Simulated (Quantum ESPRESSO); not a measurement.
## LiH (Fm-3m): potentials for phonons

Wanted: the same phonon run on LiH (Fm-3m) at several levels.

Calculated with Quantum ESPRESSO 7.5; DFT LDA, scalar-relativistic, plane waves, PseudoDojo norm-conserving pseudopotentials.

The database entry behind the starting cell differs from later determinations by our own check (the deuteride, about 0.2 % short), so it need not match the best structure at ambient conditions.

## 1. Starting point

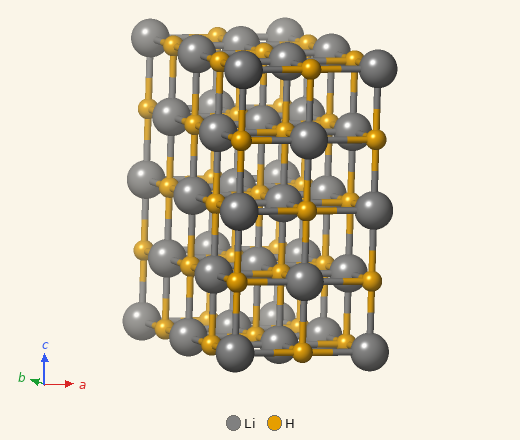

The starting structure, seen slightly off an axis (lithium grey, hydrogen orange). 1×2×2 cells are drawn. This picture shows the conventional cell, with its axes. Some periodic images of atoms are drawn too.

## 2. A probe with smearing

Before anything dear is run, a loose run with smearing shows whether this is a metal and how far the cell is from rest.

probe.in reads:

```
&control
   calculation = 'scf'
   prefix = 'x'
   outdir = './tmp'
   pseudo_dir = './pseudo'
   tprnfor = .true.
   tstress = .true.
   verbosity = 'high'
/
&system
   ibrav = 0
   nat = 2
   ntyp = 2
   ecutwfc = 74.0
   occupations = 'smearing'
   smearing = 'gaussian'
   degauss = 0.01
/
&electrons
   conv_thr = 1.0d-07
   mixing_beta = 0.7
   electron_maxstep = 100
/
ATOMIC_SPECIES
 Li      6.9400  Li.upf
 H       1.0080  H.upf
CELL_PARAMETERS angstrom
     0.000000000    2.036750000    2.036750000
     2.036750000    0.000000000    2.036750000
     2.036750000    2.036750000    0.000000000
ATOMIC_POSITIONS crystal
 Li     0.000000000   0.000000000   0.000000000
 H      0.500000000   0.500000000   0.500000000
K_POINTS automatic
 8 8 8 0 0 0
```

Launch:

```console
> OMP_NUM_THREADS=1 mpirun -n 4 pw.x -nk 4 -in probe.in > probe.out
```

What it wrote:

```text
[banners, grids, parts of the stress and lines that vanish by symmetry left out]
Program PWSCF v.7.5
     Message from routine setup:
     using ibrav=0 with symmetry is DISCOURAGED, use correct ibrav instead
[...]
kinetic-energy cutoff     =      74.0000  Ry
     charge density cutoff     =     296.0000  Ry
     scf convergence threshold =      1.0E-07
[...]
Exchange-correlation= SLA  PW   NOGX NOGC
                           (   1   4   0   0   0   0   0)
[...]
48 Sym. Ops., with inversion, found
[...]
(     0          1          0      )
                  (     0          0          1      )
[...]
( -0.0000000  1.0000000  0.0000000 )
                  ( -0.0000000  0.0000000  1.0000000 )
[...]
(     1          0         -1      )
                  (     0          0         -1      )
[...]
(  0.0000000 -1.0000000 -0.0000000 )
[...]
(    -1          1          0      )
                  (     0          1         -1      )
[...]
( -1.0000000  0.0000000 -0.0000000 )
                  ( -0.0000000  1.0000000 -0.0000000 )
[...]
number of k points=    29  Gaussian smearing, width (Ry)=  0.0100
[...]
End of self-consistent calculation
[...]
the Fermi energy is     1.4755 ev
!    total energy              =     -15.44805757 Ry
[...]
convergence has been achieved in   4 iterations
[...]
atom    1 type  1   force =    -0.00000000    0.00000000    0.00000000
     atom    2 type  2   force =     0.00000000   -0.00000000   -0.00000000
[...]
Total force =     0.000000     Total SCF correction =     0.000000
[...]
total   stress  (Ry/bohr**3)                   (kbar)     P=      -41.00
[...]
XML data file, charge density, pseudopotentials, collected wavefunctions

   JOB DONE.
```

Run time: 1.2 s. Hardware: 4 MPI ranks of Arm Neoverse V1, shared host; 4.5 s of CPU time.

This step gave:

```yaml
volume_per_atom: 8.449 Å³
pressure: -4.1 GPa
gap_on_the_k_mesh: 2.660 eV
```

A gap of 2.7 eV opens on this mesh, so the crystal is taken as an insulator; the start stands at -4.1 GPa.

## 3. Relaxing the cell and atoms

The relaxation runs at a cutoff a fifth above that of the response, since stress converges more slowly with the basis than frequencies do. Forces and stress are brought to rest with tight thresholds.

relax.in reads:

```
&control
   calculation = 'vc-relax'
   prefix = 'x'
   outdir = './tmp'
   pseudo_dir = './pseudo'
   tprnfor = .true.
   tstress = .true.
   forc_conv_thr = 2.0d-05
   etot_conv_thr = 1.0d-07
   nstep = 40
/
&system
   ibrav = 0
   nat = 2
   ntyp = 2
   ecutwfc = 89
   occupations = 'fixed'
   nbnd = 4
/
&electrons
   conv_thr = 1.0d-11
   mixing_beta = 0.7
   electron_maxstep = 100
/
&ions
/
&cell
   press_conv_thr = 0.2
/
ATOMIC_SPECIES
 Li      6.9400  Li.upf
 H       1.0080  H.upf
CELL_PARAMETERS angstrom
     0.000000000    2.036750000    2.036750000
     2.036750000    0.000000000    2.036750000
     2.036750000    2.036750000    0.000000000
ATOMIC_POSITIONS crystal
 Li     0.000000000   0.000000000   0.000000000
 H      0.500000000   0.500000000   0.500000000
K_POINTS automatic
 8 8 8 0 0 0
```

Launch:

```console
> OMP_NUM_THREADS=1 mpirun -n 4 pw.x -nk 4 -in relax.in > relax.out
```

What it wrote:

```text
[banners, grids, parts of the stress and lines that vanish by symmetry left out]
[banner, memory and clock lines left out]
Program PWSCF v.7.5

[...]
kinetic-energy cutoff     =      89.0000  Ry
     charge density cutoff     =     356.0000  Ry
     scf convergence threshold =      1.0E-11
[...]
energy convergence thresh.=      1.0E-07
     force convergence thresh. =      2.0E-05
     press convergence thresh. =      2.0E-01
     Exchange-correlation= SLA  PW   NOGX NOGC
                           (   1   4   0   0   0   0   0)
[...]
48 Sym. Ops., with inversion, found
[...]
number of k points=    29
[...]
End of self-consistent calculation
[...]
highest occupied, lowest unoccupied level (ev):     0.3802    3.0396
!    total energy              =     -15.44807593 Ry
[...]
convergence has been achieved in   6 iterations
[...]
atom    1 type  1   force =     0.00000000   -0.00000000   -0.00000000
     atom    2 type  2   force =    -0.00000000    0.00000000    0.00000000
     Total force =     0.000000     Total SCF correction =     0.000000
[...]
total   stress  (Ry/bohr**3)                   (kbar)     P=      -40.70
[...]
number of bfgs steps    =   0
[...]
CELL_PARAMETERS (angstrom)
[...]
ATOMIC_POSITIONS (crystal)
Li              -0.0000000000       -0.0000000000        0.0000000000
H                0.5000000000        0.5000000000        0.5000000000
[...]
New effective cutoffs (rho, wfc):  359.39   90.23
[...]
End of self-consistent calculation
[...]
highest occupied, lowest unoccupied level (ev):     0.4858    3.1277
!    total energy              =     -15.44868168 Ry
[...]
convergence has been achieved in   4 iterations
[...]
atom    1 type  1   force =     0.00000000    0.00000000    0.00000000
     atom    2 type  2   force =     0.00000000    0.00000000    0.00000000
     Total force =     0.000000     Total SCF correction =     0.000000
[...]
total   stress  (Ry/bohr**3)                   (kbar)     P=      -35.03
[...]
number of bfgs steps    =   1
[...]
WARNING: bfgs curvature condition failed, Theta= 0.943
[...]
CELL_PARAMETERS (angstrom)
[...]
ATOMIC_POSITIONS (crystal)
Li              -0.0000000000       -0.0000000000        0.0000000000
H                0.5000000000        0.5000000000        0.5000000000
[...]
New effective cutoffs (rho, wfc):  367.02   92.14
[...]
End of self-consistent calculation
[...]
highest occupied, lowest unoccupied level (ev):     0.6501    3.2640
!    total energy              =     -15.44939804 Ry
[...]
convergence has been achieved in   5 iterations
[...]
atom    1 type  1   force =     0.00000000   -0.00000000   -0.00000000
     atom    2 type  2   force =    -0.00000000    0.00000000    0.00000000
     Total force =     0.000000     Total SCF correction =     0.000000
[...]
total   stress  (Ry/bohr**3)                   (kbar)     P=      -25.57
[...]
number of bfgs steps    =   2
[...]
CELL_PARAMETERS (angstrom)
[...]
ATOMIC_POSITIONS (crystal)
[...]
New effective cutoffs (rho, wfc):  378.93   95.13
[...]
End of self-consistent calculation
[...]
Total force =     0.000000     Total SCF correction =     0.000000
[...]
total   stress  (Ry/bohr**3)                   (kbar)     P=       -8.99
[...]
number of bfgs steps    =   3
[...]
CELL_PARAMETERS (angstrom)
[...]
ATOMIC_POSITIONS (crystal)
[...]
New effective cutoffs (rho, wfc):  385.31   96.73
[...]
End of self-consistent calculation
[...]
highest occupied, lowest unoccupied level (ev):     1.0518    3.5936
!    total energy              =     -15.45007523 Ry
[...]
convergence has been achieved in   5 iterations
[...]
atom    1 type  1   force =     0.00000000    0.00000000    0.00000000
     atom    2 type  2   force =     0.00000000   -0.00000000   -0.00000000
     Total force =     0.000000     Total SCF correction =     0.000000
[...]
total   stress  (Ry/bohr**3)                   (kbar)     P=        0.83
[...]
number of bfgs steps    =   4
[...]
CELL_PARAMETERS (angstrom)
[...]
ATOMIC_POSITIONS (crystal)
[...]
New effective cutoffs (rho, wfc):  384.77   96.60
[...]
End of self-consistent calculation
[...]
highest occupied, lowest unoccupied level (ev):     1.0398    3.5838
!    total energy              =     -15.45007581 Ry
[...]
convergence has been achieved in   4 iterations
[...]
atom    1 type  1   force =     0.00000000   -0.00000000   -0.00000000
     atom    2 type  2   force =    -0.00000000    0.00000000    0.00000000
     Total force =     0.000000     Total SCF correction =     0.000000
[...]
total   stress  (Ry/bohr**3)                   (kbar)     P=       -0.02
[...]
number of bfgs steps    =   5
[...]
small trust_radius: resetting bfgs history
[...]
CELL_PARAMETERS (angstrom)
[...]
ATOMIC_POSITIONS (crystal)
[...]
New effective cutoffs (rho, wfc):  384.77   96.60
[...]
End of self-consistent calculation
[...]
highest occupied, lowest unoccupied level (ev):     1.0399    3.5839
!    total energy              =     -15.45007581 Ry
[...]
convergence has been achieved in   2 iterations
[...]
atom    1 type  1   force =     0.00000000    0.00000000    0.00000000
     atom    2 type  2   force =     0.00000000    0.00000000    0.00000000
     Total force =     0.000000     Total SCF correction =     0.000000
[...]
total   stress  (Ry/bohr**3)                   (kbar)     P=       -0.02
[...]
bfgs converged in   7 scf cycles and   6 bfgs steps
[...]
End of BFGS Geometry Optimization
     Final enthalpy           =     -15.4500758138 Ry
     File ./tmp/x.bfgs deleted, as requested
[...]
CELL_PARAMETERS (angstrom)
[...]
ATOMIC_POSITIONS (crystal)
Li              -0.0000000000        0.0000000000        0.0000000000
H                0.5000000000        0.5000000000        0.5000000000
[...]
Final scf calculation at the relaxed structure.
[...]
kinetic-energy cutoff     =      89.0000  Ry
     charge density cutoff     =     356.0000  Ry
     scf convergence threshold =      1.0E-13
[...]
press convergence thresh. =      2.0E-01
     Exchange-correlation= SLA  PW   NOGX NOGC
                           (   1   4   0   0   0   0   0)
[...]
48 Sym. Ops., with inversion, found
[...]
number of k points=    29
[...]
End of self-consistent calculation
[...]
highest occupied, lowest unoccupied level (ev):     1.0399    3.5839
!    total energy              =     -15.45007246 Ry
[...]
convergence has been achieved in   8 iterations
[...]
atom    1 type  1   force =    -0.00000000    0.00000000    0.00000000
     atom    2 type  2   force =     0.00000000   -0.00000000   -0.00000000
     Total force =     0.000000     Total SCF correction =     0.000000
[...]
total   stress  (Ry/bohr**3)                   (kbar)     P=       -0.02
[...]
XML data file, charge density, pseudopotentials, collected wavefunctions
```

Wall time 5.4 s (4 MPI ranks).

Relaxation path:

| step | energy less that of the first step (eV) | largest force (eV/Å) | pressure (GPa) | volume (Å³) |
| --- | --- | --- | --- | --- |
| 1 | 0.0000 | 0.0000 | -4.07 | 16.90 |
| 2 | -0.0082 | 0.0000 | -3.50 | 16.55 |
| 3 | -0.0180 | 0.0000 | -2.56 | 16.04 |
| 4 | -0.0262 | 0.0000 | -0.90 | 15.29 |
| 5 | -0.0272 | 0.0000 | 0.08 | 14.91 |
| 6 | -0.0272 | 0.0000 | 0.00 | 14.94 |
| 7 | -0.0272 | 0.0000 | 0.00 | 14.94 |
| 8 | -0.0272 | 0.0000 | 0.00 | 14.94 |

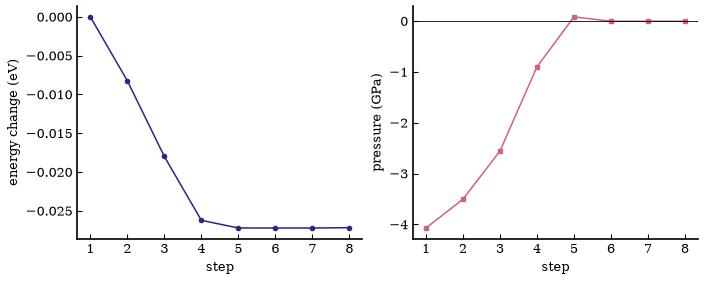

Energy and pressure along the relaxation.

| conventional cell, symmetrised | before | after | change |
| --- | --- | --- | --- |
| a (Å) | 4.074 | 3.910 | -4.0 % |
| b (Å) | 4.074 | 3.910 | -4.0 % |
| c (Å) | 4.074 | 3.910 | -4.0 % |
| volume (Å³/atom) | 8.45 | 7.47 | -11.6 % |

Final coordinates:

```cif
data_structure
_symmetry_space_group_name_H-M 'P 1'
_symmetry_Int_Tables_number 1
_cell_length_a 2.7645
_cell_length_b 2.7645
_cell_length_c 2.7645
_cell_angle_alpha 60.000
_cell_angle_beta 60.000
_cell_angle_gamma 60.000
_cell_volume 14.94
loop_
_atom_site_label
_atom_site_type_symbol
_atom_site_fract_x
_atom_site_fract_y
_atom_site_fract_z
_atom_site_occupancy
Li1 Li 0.00000 0.00000 0.00000 1
H2 H 0.50000 0.50000 0.50000 1
```

The last row of the table of steps is pw.x's closing run on a basis chosen anew for the final cell, so its energy can jump.

Numbers from this step:

```
volume per atom   : 7.470 Å³
pressure          : -0.002 GPa
gap on the k-mesh : 2.544 eV
```

The volume changes by -11.6 % from the cell with which this run began.

## 4. Ground state

Perturbation theory inherits every error of the wavefunctions, so the threshold is set near the limit of the arithmetic. With a gap, occupations are fixed, which also allows the response to an electric field.

scf.in reads:

```
&control
   calculation = 'scf'
   prefix = 'x'
   outdir = './tmp'
   pseudo_dir = './pseudo'
   tprnfor = .true.
   tstress = .true.
/
&system
   ibrav = 0
   nat = 2
   ntyp = 2
   ecutwfc = 74.0
   occupations = 'fixed'
   nbnd = 4
/
&electrons
   conv_thr = 1.0d-12
   mixing_beta = 0.7
   electron_maxstep = 100
/
ATOMIC_SPECIES
 Li      6.9400  Li.upf
 H       1.0080  H.upf
CELL_PARAMETERS angstrom
     0.000000000    1.954808807    1.954808807
     1.954808807    0.000000000    1.954808807
     1.954808807    1.954808807    0.000000000
ATOMIC_POSITIONS crystal
 Li     0.000000000   0.000000000   0.000000000
 H      0.500000000   0.500000000   0.500000000
K_POINTS automatic
 8 8 8 0 0 0
```

Launch:

```console
> OMP_NUM_THREADS=1 mpirun -n 4 pw.x -nk 4 -in scf.in > scf.out
```

What it wrote:

```text
[banners, grids, parts of the stress and lines that vanish by symmetry left out]
[banner, memory and clock lines left out]
Program PWSCF v.7.5

[...]
kinetic-energy cutoff     =      74.0000  Ry
     charge density cutoff     =     296.0000  Ry
     scf convergence threshold =      1.0E-12
[...]
Exchange-correlation= SLA  PW   NOGX NOGC
                           (   1   4   0   0   0   0   0)
[...]
48 Sym. Ops., with inversion, found
[...]
number of k points=    29
[...]
End of self-consistent calculation
[...]
highest occupied, lowest unoccupied level (ev):     1.0399    3.5839
!    total energy              =     -15.45005461 Ry
[...]
convergence has been achieved in   8 iterations
[...]
atom    1 type  1   force =     0.00000000    0.00000000    0.00000000
     atom    2 type  2   force =    -0.00000000   -0.00000000   -0.00000000
     Total force =     0.000000     Total SCF correction =     0.000000
[...]
total   stress  (Ry/bohr**3)                   (kbar)     P=       -0.41
[...]
XML data file, charge density, pseudopotentials, collected wavefunctions
```

Wall time 1.2 s (4 MPI ranks); 4.7 s of CPU time.

Read from the output:

```
pressure : -0.04100 GPa
```

The cell stands at -0.041 GPa, close enough for phonons.

[end of part 1 of 3]

[Host names and launcher messages were left out of these logs when they were recorded.]

[Logs are printed without paths, hosts, clocks, repeated set-up lines and the standing remarks that a program may print on its own settings, such as how far it seeks lower states.]

[Hosts, paths, dates, database ids (printed as entryN), source tags and the programs' standing remarks are cut or masked in the printed files.]
